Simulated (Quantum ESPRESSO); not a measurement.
# Si: band edges, effective masses and transport

Wanted: the gap, valleys, effective masses and constant-relaxation-time transport of Si.

Program: Quantum ESPRESSO 7.5. Level of theory: DFT PBEsol, scalar-relativistic, plane waves, GBRV ultrasoft pseudopotentials. Results are calculated unless marked as measured.

**Measured values to reproduce.**

“Enhanced near-infrared absorber: two-step fabricated structured black silicon and its device application” (2018, pmc:6179974) reports for Si, diamond cubic, by absorptance spectroscopy with Tauc analysis (unstructured n-type silicon wafer, reference for black silicon, 300 K): band gap (indirect optical gap from Tauc plot of Kubelka-Munk function) 1.12 eV [Extrapolated Tauc tangent of Kubelka-Munk function at room temperature; phonon-assisted …].

## 1. The structure

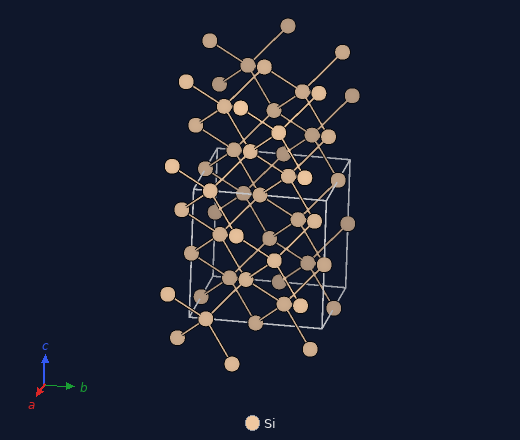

The starting structure, seen slightly off an axis (silicon light orange). 2×1×2 cells are drawn. This picture shows the conventional cell, with its axes. Some periodic images of atoms are drawn too.

As a file:

```cif
data_structure
_symmetry_space_group_name_H-M 'P 1'
_symmetry_Int_Tables_number 1
_cell_length_a 3.8403
_cell_length_b 3.8403
_cell_length_c 3.8403
_cell_angle_alpha 60.000
_cell_angle_beta 60.000
_cell_angle_gamma 60.000
_cell_volume 40.05
loop_
_atom_site_label
_atom_site_type_symbol
_atom_site_fract_x
_atom_site_fract_y
_atom_site_fract_z
_atom_site_occupancy
Si1 Si 0.00000 0.00000 0.00000 1
Si2 Si 0.25000 0.25000 0.25000 1
```

## 2. A first look on a coarse mesh

A coarse mesh with broad smearing shows cheaply whether there is a gap and how far the cell is from rest. The later settings follow from it.

probe.in

```
&CONTROL
  calculation = 'scf'
  prefix      = 'x'
  outdir      = './tmp'
  pseudo_dir  = './pseudo'
  tprnfor     = .true.
  tstress     = .true.
  verbosity   = 'high'
/
&SYSTEM
  ibrav       = 0
  nat         = 2
  ntyp        = 1
  ecutwfc     = 40.0
  ecutrho     = 240.0
  occupations = 'smearing'
  smearing    = 'gaussian'
  degauss     = 0.01
/
&ELECTRONS
  conv_thr         = 1.0d-07
  mixing_beta      = 0.7
  electron_maxstep = 100
/
ATOMIC_SPECIES
 Si     28.0850  Si.upf
CELL_PARAMETERS angstrom
     0.000000000    2.715500000    2.715500000
     2.715500000    0.000000000    2.715500000
     2.715500000    2.715500000    0.000000000
ATOMIC_POSITIONS crystal
 Si     0.000000000   0.000000000   0.000000000
 Si     0.250000000   0.250000000   0.250000000
K_POINTS automatic
 6 6 6 0 0 0
```

Started as:

```sh
OMP_NUM_THREADS=1 mpirun -n 4 pw.x -nk 4 -in probe.in > probe.out
```

The program printed:

```text
Program PWSCF v.7.5

     This program is part of the open-source Quantum ESPRESSO suite
     for quantum simulation of materials; please cite
         "P. Giannozzi et al., J. Phys.:Condens. Matter 21 395502 (2009);
         "P. Giannozzi et al., J. Phys.:Condens. Matter 29 465901 (2017);
         "P. Giannozzi et al., J. Chem. Phys. 152 154105 (2020);
     in publications or presentations arising from this work. More details at

     Message from routine setup:
     using ibrav=0 with symmetry is DISCOURAGED, use correct ibrav instead

     G-vector sticks info
     --------------------
     sticks:   dense  smooth     PW     G-vecs:    dense   smooth      PW
     Sum         859     583    187                16889     9257    1639

     Using Slab Decomposition

     bravais-lattice index     =            0
     lattice parameter (alat)  =       7.2571  a.u.
     unit-cell volume          =     270.2564 (a.u.)^3
     number of atoms/cell      =            2
     number of atomic types    =            1
     number of electrons       =         8.00
     number of Kohn-Sham states=            8
     kinetic-energy cutoff     =      40.0000  Ry
     charge density cutoff     =     240.0000  Ry
     scf convergence threshold =      1.0E-07
     mixing beta               =       0.7000
     number of iterations used =            8  plain     mixing
     Exchange-correlation= SLA  PW   PSX  PSC
                           (   1   4  10   8   0   0   0)

     celldm(1)=   7.257109  celldm(2)=   0.000000  celldm(3)=   0.000000
     celldm(4)=   0.000000  celldm(5)=   0.000000  celldm(6)=   0.000000

     crystal axes: (cart. coord. in units of alat)
               a(1) = (   0.000000   0.707107   0.707107 )
               a(2) = (   0.707107   0.000000   0.707107 )
               a(3) = (   0.707107   0.707107   0.000000 )

     reciprocal axes: (cart. coord. in units 2 pi/alat)
               b(1) = ( -0.707107  0.707107  0.707107 )
               b(2) = (  0.707107 -0.707107  0.707107 )
               b(3) = (  0.707107  0.707107 -0.707107 )

     PseudoPot. # 1 for Si read from file:
     ./pseudo/Si.upf
     Pseudo is Ultrasoft + core correction, Zval =  4.0
     Using radial grid of  899 points,  6 beta functions with:
                l(1) =   0
                l(2) =   0
                l(3) =   1
                l(4) =   1
                l(5) =   2
                l(6) =   2
     Q(r) pseudized with  8 coefficients,  rinner =    0.900   0.900   0.900
                                                       0.900   0.900

     atomic species   valence    mass     pseudopotential
     Si                4.00    28.08500     Si( 1.00)

     48 Sym. Ops., with inversion, found (24 have fractional translation)

                                    s                        frac. trans.

      isym =  1     identity

 cryst.   s( 1) = (     1          0          0      )
                  (     0          1          0      )
                  (     0          0          1      )

 cart.    s( 1) = (  1.0000000 -0.0000000  0.0000000 )
                  ( -0.0000000  1.0000000  0.0000000 )
                  ( -0.0000000  0.0000000  1.0000000 )

      isym =  2     180 deg rotation - cart. axis [0,0,1]

 cryst.   s( 2) = (     0          1         -1      )
                  (     1          0         -1      )
                  (     0          0         -1      )

 cart.    s( 2) = ( -1.0000000  0.0000000  0.0000000 )
                  (  0.0000000 -1.0000000  0.0000000 )
                  (  0.0000000 -0.0000000  1.0000000 )

      isym =  3     180 deg rotation - cart. axis [0,1,0]

 cryst.   s( 3) = (     0         -1          1      )
                  (     0         -1          0      )
                  (     1         -1          0      )

 cart.    s( 3) = ( -1.0000000 -0.0000000 -0.0000000 )
                  (  0.0000000  1.0000000 -0.0000000 )
                  (  0.0000000  0.0000000 -1.0000000 )

      isym =  4     180 deg rotation - cart. axis [1,0,0]

 cryst.   s( 4) = (    -1          0          0      )
                  (    -1          0          1      )
                  (    -1          1          0      )

 cart.    s( 4) = (  1.0000000  0.0000000 -0.0000000 )
                  ( -0.0000000 -1.0000000 -0.0000000 )
                  ( -0.0000000 -0.0000000 -1.0000000 )

      isym =  5     180 deg rotation - cart. axis [1,1,0]

 cryst.   s( 5) = (    -1          0          1      )    f =( -0.2500000 )
                  (     0         -1          1      )       ( -0.2500000 )
                  (     0          0          1      )       ( -0.2500000 )

 cart.    s( 5) = ( -0.0000000  1.0000000 -0.0000000 )    f =( -0.3535534 )
                  (  1.0000000 -0.0000000 -0.0000000 )       ( -0.3535534 )
                  (  0.0000000 -0.0000000 -1.0000000 )       ( -0.3535534 )

      isym =  6     180 deg rotation - cart. axis [1,-1,0]

 cryst.   s( 6) = (     0         -1          0      )    f =( -0.2500000 )
                  (    -1          0          0      )       ( -0.2500000 )
                  (     0          0         -1      )       ( -0.2500000 )

 cart.    s( 6) = (  0.0000000 -1.0000000 -0.0000000 )    f =( -0.3535534 )
                  ( -1.0000000  0.0000000 -0.0000000 )       ( -0.3535534 )
                  ( -0.0000000  0.0000000 -1.0000000 )       ( -0.3535534 )

      isym =  7      90 deg rotation - cart. axis [0,0,-1]

 cryst.   s( 7) = (     0          1          0      )    f =( -0.2500000 )
                  (     0          1         -1      )       ( -0.2500000 )
                  (    -1          1          0      )       ( -0.2500000 )

 cart.    s( 7) = (  0.0000000  1.0000000  0.0000000 )    f =( -0.3535534 )
                  ( -1.0000000 -0.0000000  0.0000000 )       ( -0.3535534 )
                  ( -0.0000000 -0.0000000  1.0000000 )       ( -0.3535534 )

      isym =  8      90 deg rotation - cart. axis [0,0,1]

 cryst.   s( 8) = (     1          0         -1      )    f =( -0.2500000 )
                  (     1          0          0      )       ( -0.2500000 )
                  (     1         -1          0      )       ( -0.2500000 )

 cart.    s( 8) = ( -0.0000000 -1.0000000  0.0000000 )    f =( -0.3535534 )
                  (  1.0000000  0.0000000  0.0000000 )       ( -0.3535534 )
                  (  0.0000000  0.0000000  1.0000000 )       ( -0.3535534 )

      isym =  9     180 deg rotation - cart. axis [1,0,1]

 cryst.   s( 9) = (    -1          1          0      )    f =( -0.2500000 )
[...]
occupation numbers
     1.0000   0.9984   0.9984   0.9984   0.0000   0.0000   0.0000   0.0000

          k = 0.1179 0.1179-0.1179 (  1167 PWs)   bands (ev):

    -5.4721   3.7538   5.6987   5.6987   8.4405   9.3227   9.3227  11.5466

     occupation numbers
     1.0000   1.0000   1.0000   1.0000   0.0000   0.0000   0.0000   0.0000

          k = 0.2357 0.2357-0.2357 (  1149 PWs)   bands (ev):

    -4.4516   0.7874   5.1471   5.1471   7.8430   9.6061   9.6061  13.8605

     occupation numbers
     1.0000   1.0000   1.0000   1.0000   0.0000   0.0000   0.0000   0.0000

          k =-0.3536-0.3536 0.3536 (  1158 PWs)   bands (ev):

    -3.4863  -0.8608   4.9492   4.9492   7.6164   9.4314   9.4314  13.6699

     occupation numbers
     1.0000   1.0000   1.0000   1.0000   0.0000   0.0000   0.0000   0.0000

          k = 0.2357 0.0000-0.0000 (  1162 PWs)   bands (ev):

    -5.3489   4.1107   4.9462   4.9462   7.7797  10.3764  10.4651  10.4651

     occupation numbers
     1.0000   1.0000   1.0000   1.0000   0.0000   0.0000   0.0000   0.0000

          k = 0.3536 0.1179-0.1179 (  1151 PWs)   bands (ev):

    -4.5303   1.6996   4.1360   4.3910   8.0368  10.1456  10.6111  11.1876

     occupation numbers
     1.0000   1.0000   1.0000   1.0000   0.0000   0.0000   0.0000   0.0000

          k =-0.2357-0.4714 0.4714 (  1153 PWs)   bands (ev):

    -3.3292  -0.4856   3.3454   4.3632   8.1074  10.2050  10.7220  12.4973

     occupation numbers
     1.0000   1.0000   1.0000   1.0000   0.0000   0.0000   0.0000   0.0000

          k =-0.1179-0.3536 0.3536 (  1156 PWs)   bands (ev):

    -3.7182   0.1191   3.0699   4.8477   8.5290  10.2034  10.3293  13.3569

     occupation numbers
     1.0000   1.0000   1.0000   1.0000   0.0000   0.0000   0.0000   0.0000

          k = 0.0000-0.2357 0.2357 (  1147 PWs)   bands (ev):

[...]
occupation numbers
[...]
k = 0.4714 0.0000-0.0000 (  1150 PWs)   bands (ev):

[...]
occupation numbers
[...]
k =-0.1179-0.5893 0.5893 (  1149 PWs)   bands (ev):

[...]
occupation numbers
[...]
k =-0.0000-0.4714 0.4714 (  1141 PWs)   bands (ev):

[...]
occupation numbers
[...]
k =-0.7071 0.0000 0.0000 (  1162 PWs)   bands (ev):

    -1.6762  -1.6762   3.2787   3.2787   6.7483   6.7483  16.2054  16.2054

     occupation numbers
     1.0000   1.0000   1.0000   1.0000   0.0006   0.0006   0.0000   0.0000

          k =-0.2357-0.4714 0.7071 (  1151 PWs)   bands (ev):

    -3.5356   0.5006   2.5362   3.8297   8.9315   9.7689  10.3321  13.1742

     occupation numbers
     1.0000   1.0000   1.0000   1.0000   0.0000   0.0000   0.0000   0.0000

          k =-0.1179-0.3536 0.5893 (  1152 PWs)   bands (ev):

    -2.5420  -0.7076   2.0931   3.3553   9.4179   9.6440  12.1758  12.6087

     occupation numbers
     1.0000   1.0000   1.0000   1.0000   0.0000   0.0000   0.0000   0.0000

          k =-0.7071 0.2357 0.0000 (  1154 PWs)   bands (ev):

    -1.5522  -1.5522   2.4598   2.4598   8.8135   8.8135  12.8535  12.8535

     occupation numbers
     1.0000   1.0000   1.0000   1.0000   0.0000   0.0000   0.0000   0.0000

     the Fermi energy is     6.4372 ev

!    total energy              =     -19.11811408 Ry
     estimated scf accuracy    <          6.4E-09 Ry
     smearing contrib. (-TS)   =      -0.00000218 Ry
     internal energy E=F+TS    =     -19.11811190 Ry

     The total energy is F=E-TS. E is the sum of the following terms:
     one-electron contribution =       5.10760300 Ry
     hartree contribution      =       1.09917292 Ry
     xc contribution           =      -8.52903724 Ry
     ewald contribution        =     -16.79585058 Ry

     convergence has been achieved in   5 iterations

     Forces acting on atoms (cartesian axes, Ry/au):

     atom    1 type  1   force =     0.00000000   -0.00000000    0.00000000
     atom    2 type  1   force =    -0.00000000    0.00000000   -0.00000000
     The non-local contrib.  to forces
     atom    1 type  1   force =     0.00000000   -0.00000000   -0.00000000
     atom    2 type  1   force =     0.00000000    0.00000000   -0.00000000
     The ionic contribution  to forces
     atom    1 type  1   force =     0.00000000    0.00000000    0.00000000
     atom    2 type  1   force =     0.00000000   -0.00000000    0.00000000
     The local contribution  to forces
     atom    1 type  1   force =     0.00000000    0.00000000    0.00000000
     atom    2 type  1   force =     0.00000000   -0.00000000    0.00000000
     The core correction contribution to forces
     atom    1 type  1   force =    -0.00000000   -0.00000000   -0.00000000
     atom    2 type  1   force =    -0.00000000    0.00000000   -0.00000000
     The Hubbard contrib.    to forces
     atom    1 type  1   force =     0.00000000    0.00000000    0.00000000
     atom    2 type  1   force =     0.00000000    0.00000000    0.00000000
     The SCF correction term to forces
     atom    1 type  1   force =    -0.00000000   -0.00000000   -0.00000000
     atom    2 type  1   force =     0.00000000   -0.00000000    0.00000000

     Total force =     0.000000     Total SCF correction =     0.000000

     Computing stress (Cartesian axis) and pressure

          total   stress  (Ry/bohr**3)                   (kbar)     P=        1.32
   0.00000897   0.00000000  -0.00000000            1.32        0.00       -0.00
   0.00000000   0.00000897   0.00000000            0.00        1.32        0.00
   0.00000000  -0.00000000   0.00000897            0.00       -0.00        1.32

     kinetic stress (kbar)   2193.30      0.00      0.00
                                0.00   2193.30      0.00
                                0.00      0.00   2193.30

     local   stress (kbar)   -288.74      0.00      0.00
                                0.00   -288.74      0.00
                                0.00      0.00   -288.74

     nonloc. stress (kbar)   1939.71     -0.00     -0.00
                               -0.00   1939.71     -0.00
                               -0.00     -0.00   1939.71

     hartree stress (kbar)    199.43      0.00      0.00
                                0.00    199.43     -0.00
                                0.00     -0.00    199.43

     exc-cor stress (kbar)    993.65      0.00     -0.00
                                0.00    993.65     -0.00
                               -0.00     -0.00    993.65

     corecor stress (kbar)  -1988.62     -0.00      0.00
                               -0.00  -1988.62      0.00
                                0.00      0.00  -1988.62

     ewald   stress (kbar)  -3047.42     -0.00     -0.00
                               -0.00  -3047.42      0.00
                               -0.00      0.00  -3047.42

     hubbard stress (kbar)      0.00      0.00      0.00
                                0.00      0.00      0.00
                                0.00      0.00      0.00

     DFT-D   stress (kbar)      0.00      0.00      0.00
[...]
XDM     stress (kbar)      0.00      0.00      0.00
[...]
dft-nl  stress (kbar)      0.00      0.00      0.00
                                0.00      0.00      0.00
                                0.00      0.00      0.00

     TS-vdW  stress (kbar)      0.00      0.00      0.00
                                0.00      0.00      0.00
                                0.00      0.00      0.00

     MDB     stress (kbar)      0.00      0.00      0.00
                                0.00      0.00      0.00
                                0.00      0.00      0.00

     3D-RISM stress (kbar)      0.00      0.00      0.00
                                0.00      0.00      0.00
                                0.00      0.00      0.00

     Writing all to output data dir ./tmp/x.save/ :
     XML data file, charge density, pseudopotentials, collected wavefunctions

   JOB DONE.
```

The job ended after 1.6 s (4 MPI ranks of Arm Neoverse V1, shared host; peak memory 0.08 GiB).

Numbers from this step:

```yaml
free_energy: -260.1152 eV
energy_per_atom: -130.0576 eV
volume_per_atom: 20.02 Å³
pressure: 0.132 GPa
gap_on_the_ground_state_mesh: 0.5940 eV
```

The cell starts near rest (0.1 GPa), and the mesh shows a gap of 0.59 eV.

(Continued in part 2 of 5.)

[Launcher and loader lines and one remark on files are left out of these logs.]

[Logs are printed without paths, hosts, clocks, repeated set-up lines and the standing remarks that a program may print on its own settings, such as how far it seeks lower states.]

[Hosts, paths, dates, database ids (printed as entryN), source tags and the programs' standing remarks are cut or masked in the printed files.]
